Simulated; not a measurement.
## N_O in HfO2 (P2_1/c): charge-transition levels and formation energies

Wanted: the transition levels of a substitutional impurity in HfO2 (P2_1/c), from a cell of 96 host atoms with 1 O taken out and 1 N put in.

Main program and level: unnamed code; place-levels on r2SCAN runs: charge-transition levels and formation energies with image-charge correction and potential alignment at the atomic sites; PAW set soft_1.

**1. The structure**

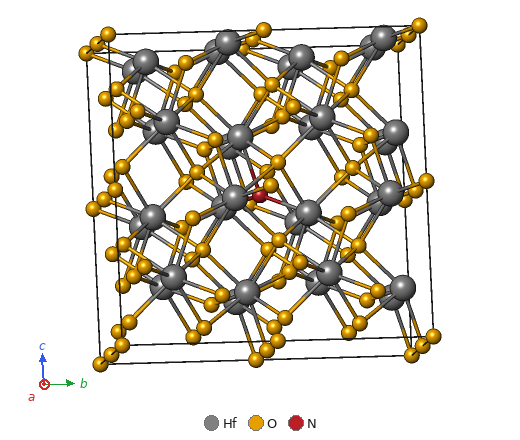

The starting structure, seen slightly off an axis (hafnium grey, oxygen orange, nitrogen red). Bonds to atoms that aren't drawn are left out. Some periodic images of atoms are drawn too.

The cell holds 96 atoms: 32 Hf, 63 O and 1 N. Its edges and angles: a = 10.229 Å, b = 10.363 Å, c = 10.593 Å, α = 90.0°, β = 99.5°, γ = 90.0°. It derives from HfO2 (space group P2_1/c). Nearest the centre at fractional (0.535, 0.583, 0.422): N84 at 0.00 Å, Hf73 at 2.04 Å, Hf2 at 2.05 Å, Hf88 at 2.14 Å, O91 at 2.53 Å, O22 at 2.57 Å, O93 at 2.79 Å, O81 at 2.79 Å.

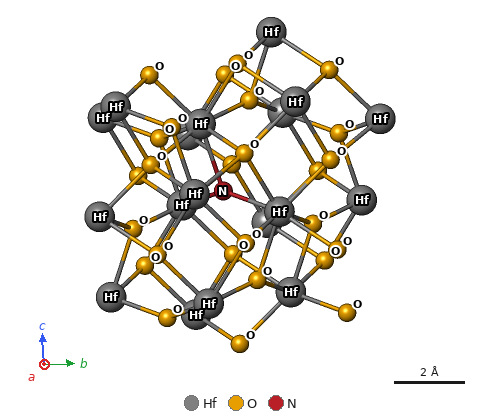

The atoms within 5 Å of the centre.

Known beforehand: the electronic dielectric constant, principal values (4.69, 5.07, 5.10), and the static one, principal values (14.94, 18.84, 20.97), from a response run on this crystal (DFPT, PBEsol) at that run's own cell.

The cell's shortest repeat is 10.2 Å.

**2. Charge states**

Levels follow from differences of total energies between charge states, each relaxed by itself.

Each atom starts 0.05 Å or so off its site in a random direction. Forces are taken at one point at (¼, ¼, ¼). The cell holds 1 electron more than the neutral one, with a uniform background that keeps it neutral on the whole.

The sampling was tested on the host first: at the k-points planned (1x1x1 shifted 0.25 0.25 0.25) its energy lies 0.000 eV an atom from the dense-mesh value, under the bound of 0.02 eV set for this test; that bounds the host's error, not the defect's.

One of the inputs; charge, spin and start change from state to state.

Contents of qm1.relax/input.yaml:

```yaml
crystal:
  lattice:
    - [10.2294522, 0.0, 0.00878038]
    - [0.0, 10.36262891, 0.0]
    - [-1.75043947, 0.0, 10.44767384]
  atoms:
    - { symbol: Hf, position: [0.13808868, 0.22908634, 0.35413073] }
    - { symbol: Hf, position: [0.36191132, 0.47908634, 0.39586927] }
    - { symbol: Hf, position: [0.36191132, 0.27091366, 0.14586927] }
    - { symbol: Hf, position: [0.13808868, 0.02091366, 0.10413073] }
    - { symbol: O, position: [0.22399851, 0.37118579, 0.48921099] }
    - { symbol: O, position: [0.27600149, 0.12118579, 0.26078901] }
    - { symbol: O, position: [0.27600149, 0.12881421, 0.01078901] }
    - { symbol: O, position: [0.22399851, 0.37881421, 0.23921099] }
    - { symbol: O, position: [0.03497133, 0.16673775, 0.17213158] }
    - { symbol: O, position: [0.46502867, 0.41673775, 0.07786842] }
    - { symbol: O, position: [0.46502867, 0.33326225, 0.32786842] }
    - { symbol: O, position: [0.03497133, 0.08326225, 0.42213158] }
    - { symbol: Hf, position: [0.13808868, 0.22908634, 0.85413073] }
    - { symbol: Hf, position: [0.36191132, 0.47908634, 0.89586927] }
    - { symbol: Hf, position: [0.36191132, 0.27091366, 0.64586927] }
    - { symbol: Hf, position: [0.13808868, 0.02091366, 0.60413073] }
    - { symbol: O, position: [0.22399851, 0.37118579, 0.98921099] }
    - { symbol: O, position: [0.27600149, 0.12118579, 0.76078901] }
    - { symbol: O, position: [0.27600149, 0.12881421, 0.51078901] }
    - { symbol: O, position: [0.22399851, 0.37881421, 0.73921099] }
    - { symbol: O, position: [0.03497133, 0.16673775, 0.67213158] }
    - { symbol: O, position: [0.46502867, 0.41673775, 0.57786842] }
    - { symbol: O, position: [0.46502867, 0.33326225, 0.82786842] }
    - { symbol: O, position: [0.03497133, 0.08326225, 0.92213158] }
    - { symbol: Hf, position: [0.13808868, 0.72908634, 0.35413073] }
    - { symbol: Hf, position: [0.36191132, 0.97908634, 0.39586927] }
    - { symbol: Hf, position: [0.36191132, 0.77091366, 0.14586927] }
    - { symbol: Hf, position: [0.13808868, 0.52091366, 0.10413073] }
    - { symbol: O, position: [0.22399851, 0.87118579, 0.48921099] }
    - { symbol: O, position: [0.27600149, 0.62118579, 0.26078901] }
    - { symbol: O, position: [0.27600149, 0.62881421, 0.01078901] }
    - { symbol: O, position: [0.22399851, 0.87881421, 0.23921099] }
    - { symbol: O, position: [0.03497133, 0.66673775, 0.17213158] }
    - { symbol: O, position: [0.46502867, 0.91673775, 0.07786842] }
    - { symbol: O, position: [0.46502867, 0.83326225, 0.32786842] }
    - { symbol: O, position: [0.03497133, 0.58326225, 0.42213158] }
    - { symbol: Hf, position: [0.13808868, 0.72908634, 0.85413073] }
    - { symbol: Hf, position: [0.36191132, 0.97908634, 0.89586927] }
    - { symbol: Hf, position: [0.36191132, 0.77091366, 0.64586927] }
    - { symbol: Hf, position: [0.13808868, 0.52091366, 0.60413073] }
    - { symbol: O, position: [0.22399851, 0.87118579, 0.98921099] }
    - { symbol: O, position: [0.27600149, 0.62118579, 0.76078901] }
    - { symbol: O, position: [0.27600149, 0.62881421, 0.51078901] }
    - { symbol: O, position: [0.22399851, 0.87881421, 0.73921099] }
    - { symbol: O, position: [0.03497133, 0.66673775, 0.67213158] }
    - { symbol: O, position: [0.46502867, 0.91673775, 0.57786842] }
[... 2 lines left out ...]
    - { symbol: Hf, position: [0.63808868, 0.22908634, 0.35413073] }
    - { symbol: Hf, position: [0.86191132, 0.47908634, 0.39586927] }
    - { symbol: Hf, position: [0.86191132, 0.27091366, 0.14586927] }
    - { symbol: Hf, position: [0.63808868, 0.02091366, 0.10413073] }
[... 8 lines left out ...]
    - { symbol: Hf, position: [0.63808868, 0.22908634, 0.85413073] }
    - { symbol: Hf, position: [0.86191132, 0.47908634, 0.89586927] }
    - { symbol: Hf, position: [0.86191132, 0.27091366, 0.64586927] }
    - { symbol: Hf, position: [0.63808868, 0.02091366, 0.60413073] }
[... 8 lines left out ...]
    - { symbol: Hf, position: [0.63808868, 0.72908634, 0.35413073] }
    - { symbol: Hf, position: [0.86191132, 0.97908634, 0.39586927] }
    - { symbol: Hf, position: [0.86191132, 0.77091366, 0.14586927] }
    - { symbol: Hf, position: [0.63808868, 0.52091366, 0.10413073] }
[... 7 lines left out ...]
    - { symbol: "N", position: [0.53497133, 0.58326225, 0.42213158] }
    - { symbol: Hf, position: [0.63808868, 0.72908634, 0.85413073] }
    - { symbol: Hf, position: [0.86191132, 0.97908634, 0.89586927] }
    - { symbol: Hf, position: [0.86191132, 0.77091366, 0.64586927] }
    - { symbol: Hf, position: [0.63808868, 0.52091366, 0.60413073] }
    - { symbol: O, position: [0.72399851, 0.87118579, 0.98921099] }
    - { symbol: O, position: [0.77600149, 0.62118579, 0.76078901] }
    - { symbol: O, position: [0.77600149, 0.62881421, 0.51078901] }
    - { symbol: O, position: [0.72399851, 0.87881421, 0.73921099] }
    - { symbol: O, position: [0.53497133, 0.66673775, 0.67213158] }
    - { symbol: O, position: [0.96502867, 0.91673775, 0.57786842] }
    - { symbol: O, position: [0.96502867, 0.83326225, 0.82786842] }
    - { symbol: O, position: [0.53497133, 0.58326225, 0.92213158] }
  host:
    repeats: [2, 2, 2]
    atoms:
      - { symbol: Hf, position: [0.27617736, 0.45817268, 0.70826145] }
      - { symbol: Hf, position: [0.72382264, 0.95817268, 0.79173855] }
      # ... 10 more atoms of the perfect host
total_charge: -1
basis:
  ecutwfc: 500
  xc_grid: 2
hamiltonian:
  xc: r2scan
  pseudopotentials: { kind: paw, paw: { folder: soft_1 } }
kpoints:
  mp_grid: { grid: [1, 1, 1], shift: [0.25, 0.25, 0.25] }
scf:
  occupations: { method: fixed }
  max_iter: 80
output:
  forces: true
  charged_corrections:
    epsilon: [[5.04, 0.0, 0.14], [0.0, 5.07, 0.0], [0.14, 0.0, 4.75]]
    static_epsilon: [[20.65, 0.0, 1.35], [0.0, 18.84, 0.0], [1.35, 0.0, 15.26]]
    defect_position: [0.534971, 0.583262, 0.422132]
relax:
  f_tol: 0.02
  max_steps: 80
  random_displacement: { amplitude: 0.05, seed: 2918 }
checkpoint:
  write: "../qm1.relax.run"
  compress: false
  write_wavefunctions: true
  write_every: 100000
```

Started as:

```console
dft run input.yaml --threads 6 --pin off --max-ram 37683MiB --backend cuda --events-out ev --progress --plain --runs-dir out
```

Defect states can disperse in a cell of this size, so the energy is taken again at a 2×2×2 shifted mesh, on the relaxed structure.

The run of this state that the levels use, under r2SCAN:

Contents of qm1.point/input.yaml:

```yaml
crystal:
  checkpoint: "../qm1.relax.run"
  host: checkpoint
total_charge: -1
basis:
  ecutwfc: 500
  xc_grid: 2
hamiltonian:
  xc: r2scan
  pseudopotentials: { kind: paw, paw: { folder: soft_1 } }
kpoints:
  mp_grid: { grid: [2, 2, 2], shift: [0.5, 0.5, 0.5] }
scf:
  occupations: { method: fermi_dirac, width: 0.01 }
  max_iter: 80
output:
  forces: true
  eigenvalues: true
  charged_corrections:
    epsilon: [[5.04, 0.0, 0.14], [0.0, 5.07, 0.0], [0.14, 0.0, 4.75]]
    static_epsilon: [[20.65, 0.0, 1.35], [0.0, 18.84, 0.0], [1.35, 0.0, 15.26]]
    defect_position: [0.534971, 0.583262, 0.422132]
  eigenstates: { localisation: true }
  populations: true
  band_densities: [{ bands: [v1, v1] }, { bands: [c1, c1] }]
  write_density: true
  write_potential: true
  volumetric_format: npy
  elf: true
checkpoint:
  read: "../qm1.relax.run"
  write: "../qm1.point.run"
  compress: false
  write_wavefunctions: false
  write_every: 100000
```

Relaxations under r2SCAN at one point at (¼, ¼, ¼); times on 1 × NVIDIA H100 80GB HBM3 with 6 threads of AMD EPYC 7R13 (Zen 3), shared host:

| charge | moment (μB) | occupations | outcome | steps | largest displacement against the far atoms (Å) | time |
| --- | --- | --- | --- | --- | --- | --- |
| −1 | 0 | fixed | converged | 7 | 0.09 | 20 s |
| 0 | 1 | fixed | converged | 7 | 0.09 | 30 s |
| +1 | 0 | fixed | converged | 6 | 0.13 | 17 s |
| +1 | 2 | fixed | converged | 7 | 0.23 | 31 s |

Single points under r2SCAN at a 2×2×2 shifted mesh; times on 1 × NVIDIA H100 80GB HBM3 with 6 threads of AMD EPYC 7R13 (Zen 3), shared host:

| charge | moment (μB) | occupations | outcome | time |
| --- | --- | --- | --- | --- |
| −1 | 0 | fermi-dirac | converged | 16 s |
| 0 | 1 | fermi-dirac | converged | 40 s |
| +1 | 0 | fermi-dirac | converged | 18 s |
| +1 | 2 | fermi-dirac | converged | 45 s |

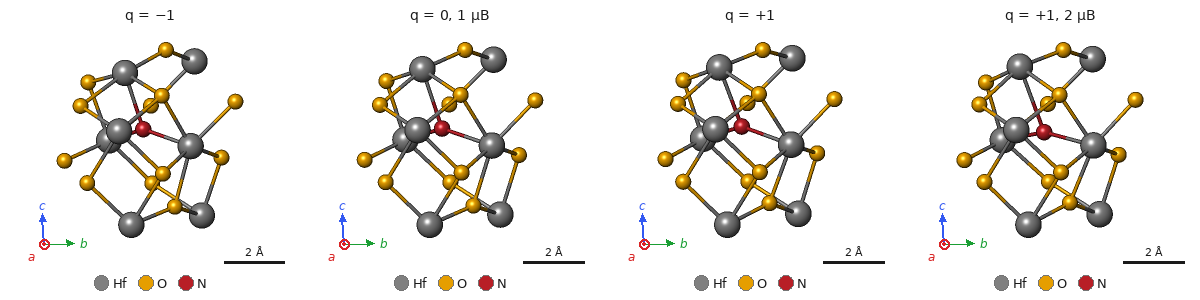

The structures near the centre after relaxation with r2SCAN, by charge.

Distances (Å) from N84 to the nearest atoms after relaxation with r2SCAN:

| charge | moment (μB) | 1. | 2. | 3. | 4. | 5. | 6. |
| --- | --- | --- | --- | --- | --- | --- | --- |
| −1 | 0 | Hf 1.99 | Hf 2.01 | Hf 2.07 | O 2.60 | O 2.62 | O 2.85 |
| 0 | 1 | Hf 2.10 | Hf 2.10 | Hf 2.18 | O 2.59 | O 2.62 | O 2.79 |
| +1 | 0 | Hf 2.13 | Hf 2.15 | Hf 2.22 | O 2.60 | O 2.61 | O 2.68 |
| +1 | 2 | Hf 2.15 | Hf 2.16 | Hf 2.46 | O 2.57 | O 2.61 | O 2.64 |

**3. Placing the levels, r2SCAN**

A charged cell interacts with its images and the background, and its potential has another zero than the host's. place-levels removes the first by a point-charge model, screened by the static dielectric constant since the ions have relaxed around the charge, and the second by comparing potentials at atoms far from the defect.

The host is a run of the defect-free crystal in the same cutoffs, grids and k-points, so that basis and sampling errors cancel in part in the differences. Its band edges come from a run of the primitive cell that searches the zone for them. The host is run in a cell of 24 atoms on a matching mesh. Chemical potentials are energies per atom of O (O2 molecule) and N (N2 molecule), run with the same functional and cutoff.

Contents of levels.point.yaml:

```yaml
host:
  run: host.point.run
  levels_from: { run: edges.point.run }
states: [qm1.point.run, q0_M1.point.run, qp1.point.run, qp1_M2.point.run]
geometry_from:
  qm1.point.run: qm1.relax.run
  q0_M1.point.run: q0_M1.relax.run
  qp1.point.run: qp1.relax.run
  qp1_M2.point.run: qp1_M2.relax.run
  host.point.run: host.relax.run
chemical_potentials:
  O:
    energy: -565.989614
    dataset: <sha256 of the dataset>
  "N":
    energy: -384.814403
    dataset: "<sha256 of the dataset>"
epsilon:
  - [5.04, 0.0, 0.14]
  - [0.0, 5.07, 0.0]
  - [0.14, 0.0, 4.75]
static_epsilon:
  - [20.65, 0.0, 1.35]
  - [0.0, 18.84, 0.0]
  - [1.35, 0.0, 15.26]
vertical:
  - { from: qm1.point.run, to: qm1.point_neutral.run }
  - { from: qp1.point.run, to: qp1.point_neutral.run }
  - { from: qp1_M2.point.run, to: qp1_M2.point_neutral.run }
```

Started as:

```console
dft place-levels levels.point.yaml -- --threads 6 --pin off --max-ram 37683MiB
```

Numbers of over 12 decimals in the logs are rounded to 6 here.

Output:

```text
[... repeated set-up lines and file paths are left out, and long positions are rounded to six places ...]
(+1/0) 0.701 eV above the valence edge, 3.895 eV under the conduction edge
(0/-1) 1.412 eV above the valence edge, 3.183 eV under the conduction edge
formation energy of charge +1: +4.812 eV with the Fermi level at the valence edge
formation energy of charge 0: +5.512 eV with the Fermi level at the valence edge
formation energy of charge -1: +6.925 eV with the Fermi level at the valence edge
vertical -1 to 0: no energy, since no alignment is typed
  the change from vertical[0].from (qm1.point.run) to vertical[0].to (qm1.point_neutral.run): by its potential at epsilon [[5.04, 0, 0.14], [0, 5.07, 0], [0.14, 0, 4.75]] it stands at 0.537 0.591 0.419, with an rms radius of about 1.6 Å (0.7 1.1 0.9 Å across [...]
vertical +1 to 0: no energy, since no alignment is typed
  the change from vertical[1].from (qp1.point.run) to vertical[1].to (qp1.point_neutral.run): by its spins about the atoms it stands at 0.524 0.593 0.421, with an rms radius of about 1.7 Å (0.9 1.1 1.0 Å across the planes of the cell's vectors); [...]
vertical +1 to 0: no energy, since no alignment is typed
  the change from vertical[2].from (qp1_M2.point.run) to vertical[2].to (qp1_M2.point_neutral.run): by its potential at epsilon [[5.04, 0, 0.14], [0, 5.07, 0], [0.14, 0, 4.75]] it stands at 0.531 0.590 0.413, with an rms radius of about 1.4 Å (0.6 0.6 1.1 Å [...]
  edges by r2scan of host.levels_from (edges.point.run), its mesh sampled to repeats of 30.69 Å (the valence edge +0.092 eV and the conduction edge -0.106 eV from those of the host's own run), gap 4.596 eV; the host is sampled to repeats of 26.92 Å
  the defect's cells are sampled to repeats of 26.92 Å, like sampling
  charge +1: -539895.6858 eV with its correction of +0.097 eV, at epsilon [[20.65, 0, 1.35], [0, 18.84, 0], [1.35, 0, 15.26]], aligned at sites: -0.0115 eV, mean over 49 atomic sites at or beyond 5.11 Å from the defect at [0.5350, 0.5833, 0.4221], with [...]
  charge 0: +0.000 eV for its dipole among its images, +0.000 omitted
  charge -1: -539868.3851 eV with its correction of +0.095 eV, at epsilon [[20.65, 0, 1.35], [0, 18.84, 0], [1.35, 0, 15.26]], aligned at sites: +0.0137 eV, mean over 49 atomic sites at or beyond 5.11 Å from the defect at [0.5350, 0.5833, 0.4221], with [...]
  charge +1: states[2] (qp1.point.run) stands 0.912 eV higher, with a moment of 0.00 μB against 2.00
  of states[3] (qp1_M2.point.run): stability_check_not_made
  of states[1] (q0_M1.point.run): stability_check_not_made
  of vertical[0].to (qm1.point_neutral.run): stability_check_not_made
  of vertical[1].to (qp1.point_neutral.run): stability_check_not_made
  of vertical[2].from (qp1_M2.point.run): stability_check_not_made
  of vertical[2].to (qp1_M2.point_neutral.run): it set out from the moments of a save, which an earlier run chose (saved_moments_taken); stability_check_not_made
```

Elapsed: 0.56 s, on 6 threads of AMD EPYC 7R13 (Zen 3), shared host.

[end of part 1 of 2]

[Logs are printed without paths, hosts, clocks, repeated set-up lines and the standing remarks that a program may print on its own settings, such as how far it seeks lower states.]

[Hosts, paths, dates, database ids (printed as entryN), source tags and the programs' standing remarks are cut or masked in the printed files.]

[Where a table of states has a column of steps, it counts the stored structures, which are thinned; the runs took as many ionic steps or more.]

[A defect's name tells the site on which it was built; relaxed atoms can leave that site.]

[For some hosts the program warned that the k-mesh of the response run may be too coarse for force constants and the static dielectric constant; such warnings are not shown here.]
